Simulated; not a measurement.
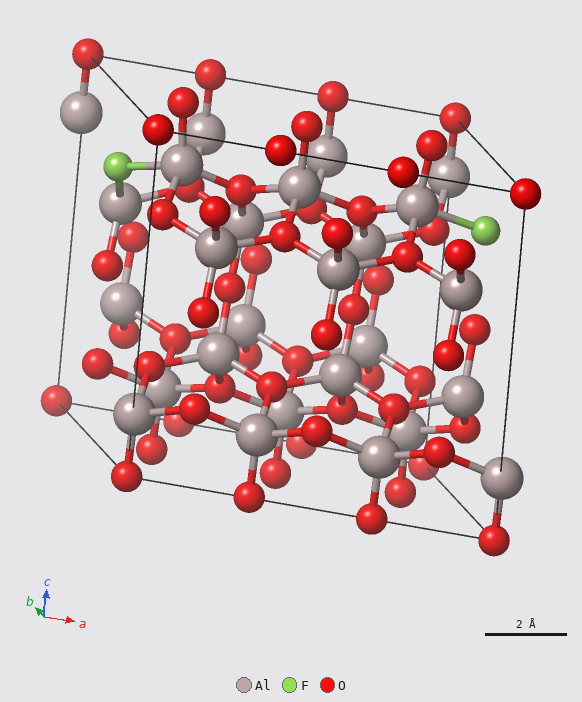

*The structure as given in the input (ball-and-stick view of the cell of the calculation, seen slightly off an axis). An atom can appear more than once, as a periodic image.*

Near neighbours in the periodic cell (some may lie outside the picture): Al has 1 F at 1.97 to 2.05 Å and 3 O at 1.66 to 1.79 Å; Al has 4 O at 1.68 to 1.85 Å; F has 3 Al at 1.97 to 2.05 Å; O has 3 Al at 1.79 to 1.85 Å; O has 2 Al at 1.66 to 1.69 Å.

**Single-point calculation of Al$_{24}$O$_{35}$F (part 1 of 2)**

System: Al$_{24}$O$_{35}$F (defect cell, 60 atoms in the cell).
Method: DFT PBE, scalar-relativistic, plane waves, PAW, spin-polarised.

The structure derives from a Materials Project entry.

What the program printed:
```
Warning: checkpoint.read: spin seed differs: saved 3e4052d57208…, current 0a755dfb689e…; the loaded state replaces the seed-built initial guess (but the starting_ns of a DFT+U solve that opens without the state's occupation matrices), so the run may converge into the producing seed's basin, or, where the symmetry group that follows from this deck's starting moments and starting_ns does not hold the saved magnetisation, lose that magnetisation at its first build. Where atoms have moved since the state was saved, this difference can also decide whether moments are moved with them. A self-consistent run of this deck without the state starts from its starting moments and, under a DFT+U term, its starting_ns
scf.n_extra_bands = 22 over 145 filled bands (N_el = 289.0): the run solves 167 bands
Engine: dft, aarch64-unknown-linux-gnu
Pseudopotentials: kind: paw
Pseudopotential: Al, paw, valence charge 3, recommended cutoff 420 eV (normal), Al.paw
Pseudopotential: F, paw, valence charge 7, recommended cutoff 420 eV (normal), F.paw
Pseudopotential: O, paw, valence charge 6, recommended cutoff 420 eV (normal), O.paw
Functional definition: PBE
  parameter kappa = 0.804
  parameter beta = 0.06672455060314922
  exchange = pbe_x(kappa = kappa, mu = beta*pi^2/3)
  correlation = pbe_c(beta = beta)
Crystal: 60 atoms, lattice volume = 825.943 Å³
Basis set: ecut = 420 eV, 16159 PW (Γ), exchange–correlation on 128×144×144 points (8 copies of the dense FFT grid, shifted against one another)
Bands: 167, of which v1, the nominal top of the filled ones, is band 145 counted from 1 (144 counted from 0)
Symmetry: 1 space group operations
Space group: P1 (ITA 1), of the structure as read, at distance tolerance 9.4e-5 Å
k-points: 4
Non-local potential: Al, projectors of the file, l = 0: 2, l = 1: 2, l = 2: 1
Non-local potential: F, projectors of the file, l = 0: 2, l = 1: 2, l = 2: 1
Non-local potential: O, projectors of the file, l = 0: 2, l = 1: 2, l = 2: 1
PAW form: soft (Blöchl's): semilocal exchange-correlation on the pseudo side does not see the compensation charge
PAW one-centre angular grid: Al, 110 points (default); XC on 64 Gauss nodes
PAW one-centre angular grid: F, 110 points (default); XC on 64 Gauss nodes
PAW one-centre angular grid: O, 110 points (default); XC on 64 Gauss nodes
Initial density: read from a saved state, or passed on in memory by an earlier SCF of this step, an earlier step, the calling program or the single point that the run made first
Stability of the state it starts from, as read at its close in the collinear treatment: not read negative (Ritz values of 1 − χ₀K, real part plus size of imaginary part, from 0.42 to 0.89, by its mixing steps under no symmetry); its run was given moments
Initial wavefunctions: pseudopotential atomic-orbital guess
Functional: x = pbe(κ = 0.804, μ = 0.2195149727645171), c = pbe(β = 0.06672455060314922)
iter 1 solved again at ethr=1.73e-7 eV; its pass at ethr=3.10e-3 eV (dr2=5.00e-4 eV) is discarded
SCF iter   1: F=—  HF=-33650.246190 eV  |F-HF|=—  |Δ(HF+E_count)|=         —  Δρ=3.79e-7 (↑3.79e-7 ↓3.23e-7)  dr2=2.21e-9  dr2_m=2.12e-10  M=0.000 μB ∫|m|=0.000 μB  β_m=0.30  ethr=1.73e-7  ⟨swp⟩=4.0  Hψ=10108  notcnv=0
eigensolver tolerance schedule: the retry pair's looser diagonalisation over-reported the residual by 226127.37 of it (diagonalisation noise at an unbounded share of the residual, at the tolerance the schedule requests for it); recorded, not acted on — ethr = c·dr2/N_el stays at c = 1.0e-1
preconditioner: auto → Resta (q_TF=auto, 2.290 Å⁻¹)  ε∞=3.7  [insulator: Δε(μ)=0.068 eV  Ē_g=13.234 eV  σ=0.050 eV  W_gap=0.66  n_scr=168 (ndim 8)  ℏωp=21.9 eV  f_vac=0.127  D(μ)=7.12/eV (n_scr^D=26)  ε∞_Penn≈3.7]
spin=Collinear: Resta preconditioning applied to the charge; magnetization (m = ρ↑ − ρ↓) channel mixes plain (no charge-response kernel on spin).
SCF iter   2: F=—  HF=-33650.246173 eV  |F-HF|=—  |Δ(HF+E_count)|=   1.70e-5  Δρ=2.26e-7 (↑1.88e-7 ↓2.26e-7)  dr2=4.88e-10  dr2_m=1.72e-10  M=0.000 μB ∫|m|=0.000 μB  β_m=0.28  ethr=1.00e-12  ⟨swp⟩=10.5  Hψ=6104  notcnv=0
SCF iter   3: F=-33650.246173 eV  HF=-33650.246173 eV  |F-HF|=4.29e-10  |Δ(HF+E_count)|=  1.60e-10  Δρ=1.72e-7 (↑1.52e-7 ↓1.72e-7)  dr2=1.71e-10  dr2_m=1.48e-10  M=0.000 μB ∫|m|=0.000 μB  ethr=1.00e-12  ⟨swp⟩=1.0  Hψ=2706  notcnv=0
SCF 1 converged in 3 iterations: F = -33650.246173 eV  dr2 = 1.71e-10
  greatest PAW one-centre occupation: 0.931 electrons in one spin orbital (limit 2), on the F atom at site 24 (counted from 0), in its partial waves of l = 0
SCF converged after 3 iterations
Magnetization: 0.0002 μB (144.5001 up, 144.4999 down)
Absolute magnetization: 0.0002 μB (∫|ρ↑−ρ↓|, with the PAW one-centre terms)
Spin contamination: 0.0000 ħ² per cell (⟨S²⟩ above its minimum at these occupations)
Per-site moments (μB) at R_I (Å): [(1.4580231166693579e-6, 0.6862825959803328), (1.4985481317489563e-7, 0.6913044004982101), (3.2392204252901877e-7, 0.6923486688787849), (2.7327118789706335e-7, 0.6922264449549458), (2.7633838306923394e-7, 0.6921417986906404), (3.276438126679727e-7, 0.6920138000967093), (3.0929258829816825e-7, 0.6987308712388186), (-5.201033616524632e-9, 0.6935557259022467), (5.3962052741245666e-8, 0.6944116766477155), (1.24217457354559e-7, 0.6939244245038054), (7.68859021343806e-8, 0.6937797607637958), (1.0648089670406852e-7, 0.6942910149135241), (2.0402679612866537e-7, 0.6915314436571633), (5.506191810298123e-7, 0.6937763047017302), (1.8309760471326127e-6, 0.6865408163458249), (8.720296621396556e-8, 0.6914996726351438), (3.6369298119624467e-10, 0.692470800641232), (2.036128970336025e-6, 0.6865773984402975), (-2.7755631658136932e-9, 0.6935193931838018), (3.7784019213223117e-7, 0.6966862189758376), (1.3680609064139497e-7, 0.6959282623743619), (9.13281926998959e-8, 0.694014881780745), (1.2243979047042956e-8, 0.6939872779901556), (3.499710069023372e-7, 0.6966425531180168), (5.706728582762533e-7, 0.8121475748389255), (1.3894149332193625e-6, 0.7496306494101018), (1.108497997433142e-6, 0.7489205185710184), (1.3588024527790385e-6, 0.7393915780179742), (1.3499750652388797e-6, 0.7393158192832318), (1.2041224808734986e-6, 0.7506256562184679), (5.66311055373381e-7, 0.6915314436571633), (7.109898213366138e-7, 0.6937763047017302), (6.314653980394831e-7, 0.6865408163458249), (8.515879214421485e-7, 0.6914996726351438), (7.330534646390251e-7, 0.692470800641232), (5.040670457802432e-7, 0.6865773984402975), (5.039655486358715e-7, 0.749288230322823), (4.2265514634179126e-7, 0.7466381743915598), (4.1296640093854214e-7, 0.7492757343247726), (4.0465249739023673e-7, 0.7490985762739317), (5.151099229617141e-7, 0.7495007191176887), (3.232639592085754e-7, 0.7469869762558206), (1.7414145885068784e-6, 0.7390397430292146), (1.0757319380995261e-6, 0.7509666715278703), (1.9316050802611577e-6, 0.7391232512475551), (2.0249198082532927e-6, 0.7392294363517958), (1.200022203887796e-6, 0.7500518420142751), (1.5277695325730943e-6, 0.7398914872401461), (2.439416754343555e-7, 0.7496344416520404), (4.671806660195598e-7, 0.7484408973842465), (3.7974876094550243e-7, 0.749254850375826), (3.7887330522653174e-7, 0.749972804966417), (4.2025982617396017e-7, 0.7499337935450633), (3.5652908459832416e-7, 0.7479470076328171), (2.1803803473561995e-7, 0.6862825959803328), (9.309468681914282e-7, 0.6913044004982101), (6.619610435155578e-7, 0.6923486688787849), (4.6360178782336824e-7, 0.6922264449549458), (5.599666885920304e-7, 0.6921417986906404), (6.491660310007955e-7, 0.6920138000967093)]
Free energy (F): -33650.246173 eV
Harris-Foulkes:  -33650.246173 eV  (|F-HF|=4.29e-10)
Internal energy: -33650.237276 eV  (E = F + TS)
E sigma→0 (E₀):  -33650.241724 eV
Entropy (-TS):   -0.008897 eV (-0.148 meV/atom)
Fermi energy:    6.919135 eV
--- Per-component energies (eV) ---
  E_band       = -1139.400597
  E_kinetic    = 7019.331143
  E_local      = -18221.419593  (includes V_loc(G=0)·N_el)
  E_nonlocal   = 1987.524040
  E_hartree    = 6816.384468
  E_xc         = -3642.545577
  E_vxc        = -4125.394698  (∫ρ·V_xc dr)
  E_paw        = -16975.790885  (= ΣΔE_a)
  E_vpaw       = -1432.299796  (= ΣTr[D̂ρ^β])
  E_aug_tail   = 0.090390  (compensation charges beyond the density's cutoff)
  E_ewald      = -10633.811263
  E_smearing   = -0.008897  (= −TS)
  E_closure    = -0.000000  (closes the sum)
  Σ components = -33650.246173   (vs F -33650.246173, Δ=0.00e0)
--- Forces (eV/Å), atoms counted from 1 ---
  atom   1  Al     0.01604457     0.00317280     0.00070933
  atom   2  Al     0.01389032    -0.01234213     0.00186172
  atom   3  Al     0.01237239    -0.00381395    -0.00394949
  atom   4  Al    -0.01515602    -0.01732963     0.00051933
  atom   5  Al    -0.01319684    -0.00956595    -0.00740241
  atom   6  Al     0.01328224    -0.00375683     0.00288020
  atom   7  Al    -0.00319623    -0.00701388     0.00177687
  atom   8  Al     0.00093988    -0.00656019    -0.00280692
  atom   9  Al    -0.00158844    -0.01154573     0.00221452
  atom  10  Al    -0.00294068     0.02975730     0.00425560
  atom  11  Al    -0.00152007     0.02736800    -0.00218836
  atom  12  Al     0.00206407    -0.01550940     0.00070766
  atom  13  Al     0.00579746     0.01284459    -0.00245438
  atom  14  Al     0.01267192    -0.00286141    -0.00107542
  atom  15  Al     0.00565134     0.03210370     0.00718946
  atom  16  Al     0.00591077     0.00815410     0.00313461
  atom  17  Al     0.00420270     0.00261607    -0.00234111
  atom  18  Al     0.01245568     0.03476637     0.00237596
  atom  19  Al    -0.00755592    -0.00370791    -0.00013301
  atom  20  Al    -0.00097029    -0.02446145    -0.00590271
  atom  21  Al    -0.00529684     0.00864518    -0.00209252
  atom  22  Al    -0.00025577     0.00098236     0.00063199
  atom  23  Al    -0.00365806    -0.00269716     0.00140846
  atom  24  Al    -0.00310672    -0.02966921     0.00588548
  atom  25  F     -0.00943604     0.00631850    -0.00169828
  atom  26  O     -0.00084943     0.00279915     0.00277742
  atom  27  O     -0.00049034     0.00041267    -0.00051437
  atom  28  O     -0.00575430    -0.00351085    -0.00515019
  atom  29  O     -0.00425910    -0.00184137     0.00427400
  atom  30  O     -0.00161625     0.00231991    -0.00151230
  atom  31  O     -0.01291319    -0.01694639    -0.00056002
  atom  32  O      0.00610330     0.00344444     0.00187741
  atom  33  O     -0.00376731    -0.01365286     0.00135267
  atom  34  O     -0.01277693    -0.01199301     0.00052225
  atom  35  O      0.00301400    -0.00179381     0.00057838
  atom  36  O     -0.00561882    -0.01772661    -0.00520535
  atom  37  O      0.00441819     0.00133430     0.00239567
  atom  38  O      0.00404971     0.00086955    -0.00324833
  atom  39  O      0.00600276    -0.00116599     0.00034474
  atom  40  O      0.00571279     0.00241296    -0.00328694
  atom  41  O      0.00994274     0.00414883    -0.00079400
  atom  42  O      0.00666412    -0.00073546     0.00222996
  atom  43  O     -0.00040812    -0.01685705     0.00710055
  atom  44  O     -0.00806969    -0.00293271    -0.00426553
  atom  45  O     -0.00421107     0.00245902    -0.00223371
  atom  46  O     -0.00313291    -0.01260736    -0.00352016
  atom  47  O     -0.00457378    -0.00205886     0.00160028
  atom  48  O     -0.00771625     0.00164970     0.00283834
  atom  49  O      0.00562047     0.00398834    -0.00074146
  atom  50  O      0.00279828     0.00483467    -0.00045482
  atom  51  O      0.00269275     0.00393183     0.00097688
  atom  52  O     -0.00019686     0.00423851    -0.00099055
  atom  53  O      0.00268130     0.00327656     0.00209479
  atom  54  O      0.00474771     0.00348301    -0.00093867
  atom  55  O      0.00032217     0.01892120    -0.00060474
  atom  56  O     -0.00929869     0.01695714     0.00090994
  atom  57  O     -0.01029280     0.00936685     0.00068716
  atom  58  O      0.00562619    -0.00917087     0.00079725
  atom  59  O      0.00273023    -0.01285221    -0.00104014
  atom  60  O     -0.01460831     0.01906931    -0.00177520
  max |Σ_I F_I| component: 3.33e-5 eV/Å
--- Band table (eV; the first three rows and the last of 8) ---
  k-point 0 ↑: bands = ["-22.0637", "-15.9263", "-15.7894", "-15.5243", "-15.4973", "-15.4676", "-15.3781", "-15.2768", "-15.2713", "-15.2552", "-15.2503", "-15.2423", "-15.1499", "-15.1421", "-15.1339", "-15.0739", "-14.9321", "-14.8751", "-14.8340", "-14.8246", "-14.8030", "-14.7168", "-14.7118", "-14.6447", "-13.6022", "-13.5570", "-13.4490", "-13.3537", "-13.3032", "-13.2845", "-13.2456", "-13.2225", "-13.2126", "-13.2005", "-13.1655", "-13.1490", "-4.7197", "-4.6286", "-3.6855", "-3.4474",
      "-3.3457", "-3.3056", "-3.2747", "-3.2234", "-3.1460", "-3.1213", "-3.0076", "-2.9756", "-2.9371", "-2.8713", "-2.8437", "-2.8003", "-2.7443", "-2.7184", "-2.6234", "-2.5122", "-2.3968", "-2.3066", "-2.1724", "-2.0777", "-1.9691", "-1.9414", "-1.8867", "-1.8403", "-1.6603", "-1.5733", "-1.5203", "-1.4561", "-1.3965", "-1.3211", "-1.1932", "-1.1558", "-1.1212", "-1.0843", "-0.9740", "-0.9144", "-0.8806", "-0.8515", "-0.8394", "-0.8186",
      "-0.8141", "-0.8031", "-0.6428", "-0.6369", "-0.6242", "-0.6207", "-0.6038", "-0.5660", "-0.5573", "-0.5540", "-0.4903", "-0.4190", "-0.4110", "-0.3669", "-0.3341", "-0.3136", "-0.2950", "-0.0608", "0.0435", "0.1140", "0.1833", "0.3009", "0.4133", "0.4200", "0.4482", "0.4969", "0.5767", "0.5842", "0.6051", "0.6542", "0.7253", "0.7528", "0.8230", "0.8634", "0.9733", "0.9986", "1.0157", "1.0267", "1.0362", "1.3219",
      "1.5036", "1.6247", "1.6823", "1.7298", "1.7488", "1.7804", "1.8085", "1.9009", "1.9181", "1.9323", "2.0989", "2.1750", "2.1940", "2.2339", "2.2454", "2.2824", "2.2906", "2.3896", "2.4237", "2.5249", "2.6874", "2.8020", "2.8874", "2.9293", "6.0734", "7.6287", "8.4059", "8.4516", "8.7945", "8.9511", "9.0053", "9.0772", "9.1586", "9.3356", "9.4465", "9.5041", "9.5461", "9.6313", "9.6655", "9.9104",
      "9.9312", "9.9648", "10.0719", "10.2187", "10.3700", "10.5303", "10.5834"]
```

Cost: the run behind this (60 atoms in its input, 3 SCF iterations) took 33 s on 4 threads of Arm Neoverse V1, with a peak memory of 3.1 GiB. Launch command: `dft run input.yaml --threads 4 --pin off --max-ram 10240MiB --backend cpu --events-out ev --progress --plain --runs-dir out`. The host was shared with other jobs. The program was a development build.
